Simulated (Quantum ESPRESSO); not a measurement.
# Collinear magnetic orders of CeSb with Quantum ESPRESSO, part 2 of 2

Aim: find out which collinear order of CeSb costs least.

Quantum ESPRESSO 7.5; PBE with U = 3.6 eV on Ce f (atomic projectors); plane waves with SSSP 1.3 efficiency PBE potentials, no spin-orbit coupling.

So far, absolute magnetization (μB): step 2 (start 1: ferro +) 0.884.

The database entry behind the starting cell differs from later determinations by our own check (about 0.3 % short), so it need not match the best structure at ambient conditions.

### Step 3. Run 2, typed as antiferro q=(0,1/2,1/2) +−

The cell is doubled to 4 atoms to hold this order. The wavevector q is in fractions of the reciprocal vectors of the crystal's primitive cell, as the cells of these inputs are built from it; moments change sign between cells as cos(2π q·R).

Input file pw.in:

```
&CONTROL
  calculation = 'scf'
  prefix = 'pwscf'
  outdir = './tmp'
  pseudo_dir = './pseudo'
  disk_io = 'nowf'
/
&SYSTEM
  ibrav = 0
  nat = 4
  ntyp = 3
  ecutwfc = 50
  ecutrho = 400
  nbnd = 36
  occupations = 'smearing'
  smearing = 'fd'
  degauss = 0.00999582
  nspin = 2
  starting_magnetization(1) = 0.0833
  starting_magnetization(2) = -0.0833
  starting_magnetization(3) = 0
/
&ELECTRONS
  conv_thr = 8d-09
  electron_maxstep = 150
  mixing_beta = 0.3
/
ATOMIC_SPECIES
Ce1   140.1160 Ce.paw.z_12.atompaw.wentzcovitch.v1.2.upf
Ce2   140.1160 Ce.paw.z_12.atompaw.wentzcovitch.v1.2.upf
Sb    121.7600 sb_pbe_v1.4.uspp.F.UPF
CELL_PARAMETERS bohr
   0.0000000000    6.0461787357    6.0461787357
  12.0923574715    0.0000000000   12.0923574715
  12.0923574715    6.0461787357    6.0461787357
ATOMIC_POSITIONS crystal
Ce1     0.0000000000    0.0000000000    0.0000000000
Ce2     0.0000000000    0.5000000000    0.0000000000
Sb      0.5000000000    0.0000000000    0.5000000000
Sb      0.5000000000    0.5000000000    0.5000000000
K_POINTS automatic
8 4 8 0 0 0
HUBBARD {atomic}
U Ce1-4f 3.6000
U Ce2-4f 3.6000
```

On the command line:

```sh
$ OMP_NUM_THREADS=1 mpirun -n 4 pw.x -nk 4 -in pw.in > pw.out
```

The log of the run:

```text
[banner, memory and clock lines left out]
Program PWSCF v.7.5 starts

     file Ce.paw.z_12.atompaw.wentzcovitch.v1.2.upf: wavefunction(s)  6S 0P 5D 0D 4F 0F renormalized
     file Ce.paw.z_12.atompaw.wentzcovitch.v1.2.upf: wavefunction(s)  6S 0P 5D 0D 4F 0F renormalized
     Message from routine setup:
     using ibrav=0 with symmetry is DISCOURAGED, use correct ibrav instead

     bravais-lattice index     =            0
     lattice parameter (alat)  =       8.5506  a.u.
     unit-cell volume          =     884.1031 (a.u.)^3
     number of atoms/cell      =            4
     number of atomic types    =            3
     number of electrons       =        54.00
     number of Kohn-Sham states=           36
     kinetic-energy cutoff     =      50.0000  Ry
     charge density cutoff     =     400.0000  Ry
     scf convergence threshold =      8.0E-09
     mixing beta               =       0.3000
     number of iterations used =            8  plain     mixing
     Exchange-correlation=  SLA  PW   PBX  PBC
                           (   1   4   3   4   0   0   0)
     Hubbard projectors: atomic
     Hubbard parameters of DFT+U (Dudarev formulation) in eV:
     U(Ce1-4f) =  3.6000
     U(Ce2-4f) =  3.6000

     Internal variables: lda_plus_u =T, lda_plus_u_kind = 0

     Internal variables: orbital_resolved =F, hub_pot_fix =F, apply_U = F

     celldm(1)=   8.550588  celldm(2)=   0.000000  celldm(3)=   0.000000
     celldm(4)=   0.000000  celldm(5)=   0.000000  celldm(6)=   0.000000

     crystal axes: (cart. coord. in units of alat)
               a(1) = (   0.000000   0.707107   0.707107 )
               a(2) = (   1.414214   0.000000   1.414214 )
               a(3) = (   1.414214   0.707107   0.707107 )

     reciprocal axes: (cart. coord. in units 2 pi/alat)
               b(1) = ( -0.707107  0.707107  0.707107 )
               b(2) = (  0.000000 -0.707107  0.707107 )
               b(3) = (  0.707107  0.707107 -0.707107 )

     PseudoPot. # 1 for Ce read from file:
     Ce.paw.z_12.atompaw.wentzcovitch.v1.2.upf
     Pseudo is Projector augmented-wave + core cor, Zval = 12.0

     PseudoPot. # 2 for Ce read from file:
     Ce.paw.z_12.atompaw.wentzcovitch.v1.2.upf
     Pseudo is Projector augmented-wave + core cor, Zval = 12.0

     PseudoPot. # 3 for Sb read from file:
     sb_pbe_v1.4.uspp.F.UPF
     Pseudo is Ultrasoft + core correction, Zval = 15.0

     atomic species   valence    mass     pseudopotential
     Ce1              12.00   140.11600     Ce( 1.00)
     Ce2              12.00   140.11600     Ce( 1.00)
     Sb               15.00   121.76000     Sb( 1.00)

     Starting magnetic structure
     atomic species   magnetization
     Ce1             0.083
     Ce2            -0.083
     Sb              0.000

     16 Sym. Ops., with inversion, found

   Cartesian axes

     site n.     atom                  positions (alat units)
         1        Ce1    tau(   1) = (   0.0000000   0.0000000   0.0000000  )
         2        Ce2    tau(   2) = (   0.7071068   0.0000000   0.7071068  )
         3        Sb     tau(   3) = (   0.7071068   0.7071068   0.7071068  )
         4        Sb     tau(   4) = (   1.4142136   0.7071068   1.4142136  )

     number of k points=    39  Fermi-Dirac smearing, width (Ry)=  0.0100
                       cart. coord. in units 2pi/alat
        k(    1) = (   0.0000000   0.0000000   0.0000000), wk =   0.0039062
        k(    2) = (   0.0883883   0.0883883  -0.0883883), wk =   0.0312500
        k(    3) = (   0.1767767   0.1767767  -0.1767767), wk =   0.0312500
        k(    4) = (   0.2651650   0.2651650  -0.2651650), wk =   0.0312500
        k(    5) = (  -0.3535534  -0.3535534   0.3535534), wk =   0.0078125
        [... 34 further k-points ...]

     Dense  grid:   119485 G-vectors     FFT dimensions: (  60, 120,  96)

     Smooth grid:    42271 G-vectors     FFT dimensions: (  40,  80,  72)

     Check: negative core charge=   -0.000001
     Generating pointlists ...
     new r_m :   0.2917 (alat units)  2.4940 (a.u.) for type    1
     new r_m :   0.2917 (alat units)  2.4940 (a.u.) for type    2
     new r_m :   0.2917 (alat units)  2.4940 (a.u.) for type    3

     Initial potential from superposition of free atoms

     starting charge      51.9860, renormalised to      54.0000

     STARTING HUBBARD OCCUPATIONS:

     =================== HUBBARD OCCUPATIONS ===================
     ------------------------ ATOM    1 ------------------------
     Tr[ns(  1)] (up, down, total) =   1.00000  0.00000  1.00000
     Atomic magnetic moment for atom   1 =   1.00000
     [... lines left out ...]
     ------------------------ ATOM    2 ------------------------
     Tr[ns(  2)] (up, down, total) =   0.00000  1.00000  1.00000
     Atomic magnetic moment for atom   2 =  -1.00000
     [... lines left out ...]
     Number of occupied Hubbard levels =    2.0000

     Atomic wfc used for Hubbard projectors are NOT orthogonalized

     Starting wfcs are   82 randomized atomic wfcs
     Checking if some PAW data can be deallocated...

     Self-consistent Calculation

     iteration #  1     ecut=    50.00 Ry     beta= 0.30
     Davidson diagonalization with overlap
     ethr =  1.00E-02,  avg # of iterations =  2.4

     =================== HUBBARD OCCUPATIONS ===================
     ------------------------ ATOM    1 ------------------------
     Tr[ns(  1)] (up, down, total) =   0.70271  1.35441  2.05713
     Atomic magnetic moment for atom   1 =  -0.65170
     [... lines left out ...]
     ------------------------ ATOM    2 ------------------------
     Tr[ns(  2)] (up, down, total) =   0.07626  0.06559  0.14185
     Atomic magnetic moment for atom   2 =   0.01068
     [... lines left out ...]
     Number of occupied Hubbard levels =    2.1990

     total energy              =   -1331.28895953 Ry
     estimated scf accuracy    <       1.86130545 Ry

     total magnetization       =    -0.47 Bohr mag/cell
     absolute magnetization    =     1.18 Bohr mag/cell

     iteration #  2     ecut=    50.00 Ry     beta= 0.30
     Davidson diagonalization with overlap
     ethr =  3.45E-03,  avg # of iterations = 10.0

     total energy              =   -1331.30529205 Ry
     estimated scf accuracy    <      12.97617841 Ry

     total magnetization       =     2.57 Bohr mag/cell
     absolute magnetization    =     3.01 Bohr mag/cell

     [... further iterations left out ...]

     iteration # 33     ecut=    50.00 Ry     beta= 0.30
     Davidson diagonalization with overlap
     ethr =  4.55E-11,  avg # of iterations =  4.1

     negative rho (up, down):  3.733E-03 3.944E-03

     total energy              =   -1334.15647344 Ry
     estimated scf accuracy    <       0.00000001 Ry

     total magnetization       =     0.03 Bohr mag/cell
     absolute magnetization    =     2.07 Bohr mag/cell

     iteration # 34     ecut=    50.00 Ry     beta= 0.30
     Davidson diagonalization with overlap
     ethr =  2.31E-11,  avg # of iterations =  3.0

     negative rho (up, down):  3.731E-03 3.943E-03

     Magnetic moment per site  (integrated on atomic sphere of radius R)
     atom   1 (R=0.292)  charge=  9.4684  magn= -0.9509
     atom   2 (R=0.292)  charge=  9.4752  magn=  0.9809
     atom   3 (R=0.292)  charge= 13.5978  magn=  0.0058
     atom   4 (R=0.292)  charge= 13.5993  magn=  0.0016

     End of self-consistent calculation

     =================== HUBBARD OCCUPATIONS ===================
     ------------------------ ATOM    1 ------------------------
     Tr[ns(  1)] (up, down, total) =   0.06811  1.04726  1.11536
     Atomic magnetic moment for atom   1 =  -0.97915
     [... lines left out ...]
     ------------------------ ATOM    2 ------------------------
     Tr[ns(  2)] (up, down, total) =   1.05122  0.06424  1.11546
     Atomic magnetic moment for atom   2 =   0.98697
     [... lines left out ...]
     Number of occupied Hubbard levels =    2.2308

     [... lines left out ...]
     the Fermi energy is    10.5510 ev

!    total energy              =   -1334.15647345 Ry
     estimated scf accuracy    <          6.5E-09 Ry
     smearing contrib. (-TS)   =      -0.01640532 Ry
     internal energy E=F+TS    =   -1334.14006813 Ry

     The total energy is F=E-TS. E is the sum of the following terms:
     one-electron contribution =    -191.74677091 Ry
     hartree contribution      =     127.68609625 Ry
     xc contribution           =    -115.75494735 Ry
     ewald contribution        =    -344.70002211 Ry
     Hubbard energy            =       0.10113311 Ry
     one-center paw contrib.   =    -809.72555710 Ry

     total magnetization       =     0.03 Bohr mag/cell
     absolute magnetization    =     2.07 Bohr mag/cell

     convergence has been achieved in  34 iterations
```

Run time: 12 min. Hardware: 4 MPI ranks of Arm Neoverse V1, shared host; peak memory 2 GiB.

Spin moment in the atom's sphere by atom:

| atom | spin moment in the atom's sphere (μB) |
| --- | --- |
| Ce1 | -0.951 |
| Ce2 | 0.981 |
| Sb3 | 0.006 |
| Sb4 | 0.002 |

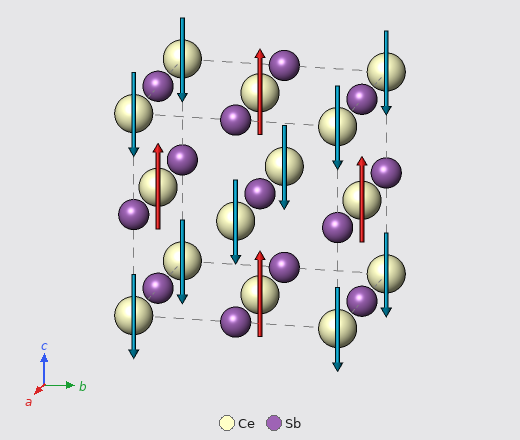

Spin moment in the atom's sphere as arrows, the longest 0.981 μB. Up and down stand for the sign. Arrows give size and sign along the axis of quantisation, drawn up and down the page. The two directions have two colours. Some periodic images of atoms are drawn too.

Read from the output:

| Item | Value |
| --- | --- |
| smearing term TS | 0.2232 eV |
| magnetization | 0.029 μB |
| absolute magnetization | 2.066 μB |
| final state | antiferromagnetic |

### Step 4. Run 3 (antiferro q=(0,0,1/2) +−)

The cell is doubled to 4 atoms to hold this order.

Changes to pw.in since step 3:

```diff
@@ -33,11 +33,11 @@
    0.0000000000    6.0461787357    6.0461787357
-  12.0923574715    0.0000000000   12.0923574715
-  12.0923574715    6.0461787357    6.0461787357
+   6.0461787357    0.0000000000    6.0461787357
+  12.0923574715   12.0923574715    0.0000000000
 ATOMIC_POSITIONS crystal
 Ce1     0.0000000000    0.0000000000    0.0000000000
-Ce2     0.0000000000    0.5000000000    0.0000000000
-Sb      0.5000000000    0.0000000000    0.5000000000
-Sb      0.5000000000    0.5000000000    0.5000000000
+Ce2     0.0000000000    0.0000000000    0.5000000000
+Sb      0.5000000000    0.5000000000    0.2500000000
+Sb      0.5000000000    0.5000000000    0.7500000000
 K_POINTS automatic
-8 4 8 0 0 0
+8 8 4 0 0 0
 HUBBARD {atomic}
```

The log of the run:

```text
     [... lines left out ...]
Program PWSCF v.7.5 starts
     [... lines left out ...]
     number of atoms/cell      =            4
     [... lines left out ...]
     number of electrons       =        54.00
     number of Kohn-Sham states=           36
     kinetic-energy cutoff     =      50.0000  Ry
     charge density cutoff     =     400.0000  Ry
     scf convergence threshold =      8.0E-09
     [... lines left out ...]
     12 Sym. Ops., with inversion, found
     [... lines left out ...]
     number of k points=    35  Fermi-Dirac smearing, width (Ry)=  0.0100
     [... lines left out ...]
     iteration # 65     ecut=    50.00 Ry     beta= 0.30
     [... lines left out ...]
     Magnetic moment per site  (integrated on atomic sphere of radius R)
     atom   1 (R=0.292)  charge=  9.4727  magn=  0.9822
     atom   2 (R=0.292)  charge=  9.4799  magn= -0.9986
     atom   3 (R=0.292)  charge= 13.6011  magn= -0.0131
     atom   4 (R=0.292)  charge= 13.6011  magn= -0.0131
     [... lines left out ...]
     Tr[ns(  1)] (up, down, total) =   1.06774  0.06472  1.13246
     [... lines left out ...]
     Tr[ns(  2)] (up, down, total) =   0.06206  1.06529  1.12735
     [... lines left out ...]
     the Fermi energy is    10.5395 ev
!    total energy              =   -1334.15990169 Ry
     estimated scf accuracy    <          3.2E-09 Ry
     smearing contrib. (-TS)   =      -0.01575189 Ry
     [... lines left out ...]
     total magnetization       =    -0.05 Bohr mag/cell
     absolute magnetization    =     2.16 Bohr mag/cell
     convergence has been achieved in  65 iterations
```

Wall time 15 min (4 MPI ranks); peak memory 1.9 GiB; 60 min of CPU time.

Spin moment in the atom's sphere by atom:

| atom | spin moment in the atom's sphere (μB) |
| --- | --- |
| Ce1 | 0.982 |
| Ce2 | -0.999 |
| Sb3 | -0.013 |
| Sb4 | -0.013 |

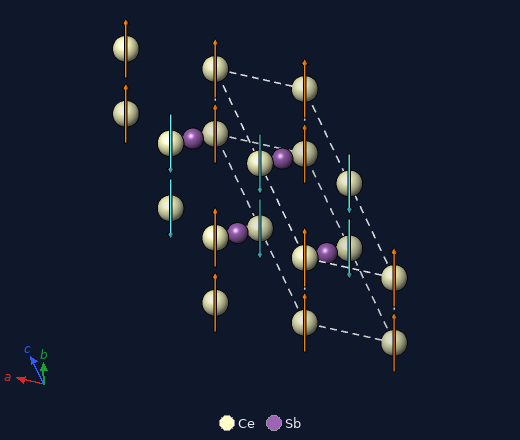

Spin moment in the atom's sphere as arrows, the longest 0.999 μB. Up and down stand for the sign. Arrows give size and sign along the axis of quantisation, drawn up and down the page. The two directions have two colours. 2×1×1 cells are drawn. Some periodic images of atoms are drawn too.

Numbers from this step:

* smearing term TS: 0.2143 eV
* magnetization: -0.055 μB
* absolute magnetization: 2.156 μB
* final state: antiferromagnetic

### Step 5. Start 4: no spin polarisation

Input file pw.in:

```
&CONTROL
  calculation = 'scf'
  prefix = 'pwscf'
  outdir = './tmp'
  pseudo_dir = './pseudo'
  disk_io = 'nowf'
/
&SYSTEM
  ibrav = 0
  nat = 2
  ntyp = 2
  ecutwfc = 50
  ecutrho = 400
  nbnd = 20
  occupations = 'smearing'
  smearing = 'fd'
  degauss = 0.00999582
/
&ELECTRONS
  conv_thr = 4d-09
  electron_maxstep = 150
  mixing_beta = 0.3
/
ATOMIC_SPECIES
Ce    140.1160 Ce.paw.z_12.atompaw.wentzcovitch.v1.2.upf
Sb    121.7600 sb_pbe_v1.4.uspp.F.UPF
CELL_PARAMETERS bohr
   0.0000000000    6.0461787357    6.0461787357
   6.0461787357    0.0000000000    6.0461787357
   6.0461787357    6.0461787357    0.0000000000
ATOMIC_POSITIONS crystal
Ce      0.0000000000    0.0000000000    0.0000000000
Sb      0.5000000000    0.5000000000    0.5000000000
K_POINTS automatic
8 8 8 0 0 0
HUBBARD {atomic}
U Ce-4f 3.6000
```

The log of the run:

```text
     [... lines left out ...]
Program PWSCF v.7.5 starts
     [... lines left out ...]
     number of atoms/cell      =            2
     [... lines left out ...]
     number of electrons       =        27.00
     number of Kohn-Sham states=           20
     kinetic-energy cutoff     =      50.0000  Ry
     charge density cutoff     =     400.0000  Ry
     scf convergence threshold =      4.0E-09
     [... lines left out ...]
     48 Sym. Ops., with inversion, found
     [... lines left out ...]
     number of k points=    29  Fermi-Dirac smearing, width (Ry)=  0.0100
     [... lines left out ...]
     iteration # 22     ecut=    50.00 Ry     beta= 0.30
     [... lines left out ...]
     Tr[ns(  1)] =   1.00800
     [... lines left out ...]
     the Fermi energy is    10.8705 ev
!    total energy              =    -667.02679421 Ry
     estimated scf accuracy    <          8.8E-10 Ry
     smearing contrib. (-TS)   =      -0.02407704 Ry
     [... lines left out ...]
     convergence has been achieved in  22 iterations
```

It took 44 s on 4 MPI ranks; peak memory 0.62 GiB; 2.9 min of CPU time.

Read from the output:

| Property | Result |
| --- | --- |
| smearing term TS | 0.3276 eV |
| final state | non-magnetic (no spin polarisation) |

### Step 6. What a mistake does

As a test, an input with a fault in it is run.

Input file pw.in:

```
&CONTROL
  calculation = 'scf'
  prefix = 'pwscf'
  outdir = './tmp'
  pseudo_dir = './pseudo'
  disk_io = 'nowf'
/
&SYSTEM
  ibrav = 0
  nat = 2
  ntyp = 2
  lda_plus_u = .true.
  Hubbard_U(1) = 4.0
  ecutwfc = 50
  ecutrho = 400
  nbnd = 21
  occupations = 'smearing'
  smearing = 'fd'
  degauss = 0.00999582
  nspin = 2
  starting_magnetization(1) = 0.0833
  starting_magnetization(2) = 0
/
&ELECTRONS
  conv_thr = 4d-09
  electron_maxstep = 100
  mixing_beta = 0.3
/
ATOMIC_SPECIES
Ce    140.1160 Ce.paw.z_12.atompaw.wentzcovitch.v1.2.upf
Sb    121.7600 sb_pbe_v1.4.uspp.F.UPF
CELL_PARAMETERS angstrom
   0.0000000000    3.1995000000    3.1995000000
   3.1995000000    0.0000000000    3.1995000000
   3.1995000000    3.1995000000    0.0000000000
ATOMIC_POSITIONS crystal
Ce      0.0000000000    0.0000000000    0.0000000000
Sb      0.5000000000    0.5000000000    0.5000000000
K_POINTS automatic
8 8 8 0 0 0
```

The log of the run:

```text
     [... lines left out ...]
Program PWSCF v.7.5 starts
     [... lines left out ...]
     Error in routine  system_checkin (1):
     DFT+Hubbard input syntax has changed since v7.1
 %%%%%%%%%%%%%%%%%%%%%%%%%%%%%%%%%%%%%%%%%%%%%%%%%%%%%%%%%%%%%%%%%%%%%%%%%%%%%%
     stopping ...
```

Wall time 0.51 s (4 MPI ranks); peak memory 0.05 GiB.

The input was rejected at the start.

The program's message: “system_checkin (1): DFT+Hubbard input syntax has changed since v7.1”

The fault put into the input: the old Hubbard keywords.

### Step 7. Ranking

An order is kept where moments of 0.15 μB or more survive with the typed signs; meshes match where a doubled cell samples the same k points as the first cell.

Orders:

| start | final state | typed order kept | energy over the lowest (meV a seeded atom) | largest site moment (μB) | net moment (μB a cell of the first run) | mesh matched | CPU time (s) |
| --- | --- | --- | --- | --- | --- | --- | --- |
| ferro + | ferromagnetic | yes | 668.3 | 0.8004 | 0.8226 | yes | 280.6 |
| antiferro q=(0,1/2,1/2) +- | antiferromagnetic | yes | 23.32 | 0.9809 | 0.01461 | yes | 2956 |
| antiferro q=(0,0,1/2) +- | antiferromagnetic | yes | 0 | 0.9986 | 0.0274 | yes | 3599 |
| no spin polarisation | non-magnetic | - | 723.2 | 0 | 0 | yes | 176.5 |

### Step 8. Fillings of the first corrected shells

| start | type | spin | occupation numbers |
| --- | --- | --- | --- |
| ferro + | Ce | up | 0.123 0.123 0.123 0.136 0.136 0.136 0.145 |
| ferro + | Ce | down | 0.002 0.009 0.009 0.009 0.023 0.023 0.023 |
| antiferro q=(0,1/2,1/2) +- | Ce1 | up | 0.001 0.006 0.006 0.006 0.015 0.017 0.017 |
| antiferro q=(0,1/2,1/2) +- | Ce1 | down | 0.002 0.008 0.016 0.018 0.018 0.493 0.493 |
| antiferro q=(0,1/2,1/2) +- | Ce2 | up | 0.002 0.007 0.007 0.008 0.020 0.020 0.988 |
| antiferro q=(0,1/2,1/2) +- | Ce2 | down | 0.001 0.006 0.006 0.007 0.013 0.016 0.016 |
| antiferro q=(0,0,1/2) +- | Ce1 | up | 0.002 0.008 0.010 0.010 0.018 0.511 0.511 |
| antiferro q=(0,0,1/2) +- | Ce1 | down | 0.001 0.006 0.006 0.007 0.014 0.014 0.016 |
| antiferro q=(0,0,1/2) +- | Ce2 | up | 0.002 0.006 0.006 0.007 0.014 0.014 0.014 |
| antiferro q=(0,0,1/2) +- | Ce2 | down | 0.006 0.006 0.009 0.013 0.018 0.018 0.994 |

### Step 9. Summary of results

```
moments, largest by run                         : 0.800, 0.981, 0.999, 0 μB
spread of the energies of the runs with moments : 668 meV a seeded atom
```

In words: Under a U these runs seem to end in unlike orbital states: the fillings of their corrected shells differ, or their energies lie too far apart for exchange alone. The differences are then no exchange energies, and the ranking says little of the magnetic order. Seeding all runs from one set of occupation matrices is the usual remedy. Open 4f shells have many stationary orbital fillings, so the state need not be the lowest, and spin-only moments miss the orbital part. Energies are free energies at an electronic temperature of 1580 K, which lowers moments and differences where the moments are itinerant. Degenerate orbitals of a corrected shell are partly filled. Whether a state of lower symmetry lies under this one was not tested; under a U it often does.

[Logs and program files are shortened in this print: banners, set-up blocks, solver, clock and traceback lines can be left out without a mark of their own.]

[Logs are printed without paths, hosts, clocks, repeated set-up lines and the standing remarks that a program may print on its own settings, such as how far it seeks lower states.]

[Hosts, paths, dates, database ids (printed as entryN), source tags and the programs' standing remarks are cut or masked in the printed files.]

[Where a cell is said to come from a database of computed structures, the database is the Materials Project.]
